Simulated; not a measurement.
# Structure of YH₃O₃

YH₃O₃ in the hexagonal space group P6₃/m; a = 6.133 Å and c = 3.450 Å. The picture shows the structure after relaxing cell and atoms with LDA.

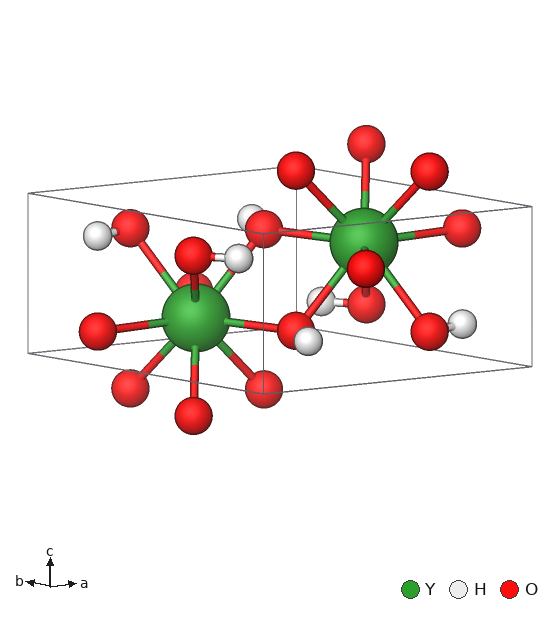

The frame is the conventional cell. Atoms beyond the cell are drawn where they complete the neighbours of those inside.

**By how many O atoms is Y surrounded, and in which shape?** Nine O, at the corners of a distorted tricapped trigonal prism, 2.36–2.40 Å away.

**How many O atoms surround each H, and how far away?** One O, 0.97 Å away.

Run time: 51 s on 8 threads of Arm Neoverse V2, shared host (cell relaxation, LDA, YH3O3, 14 atoms, k-mesh 6×6×6, cutoff 1142.9 eV).
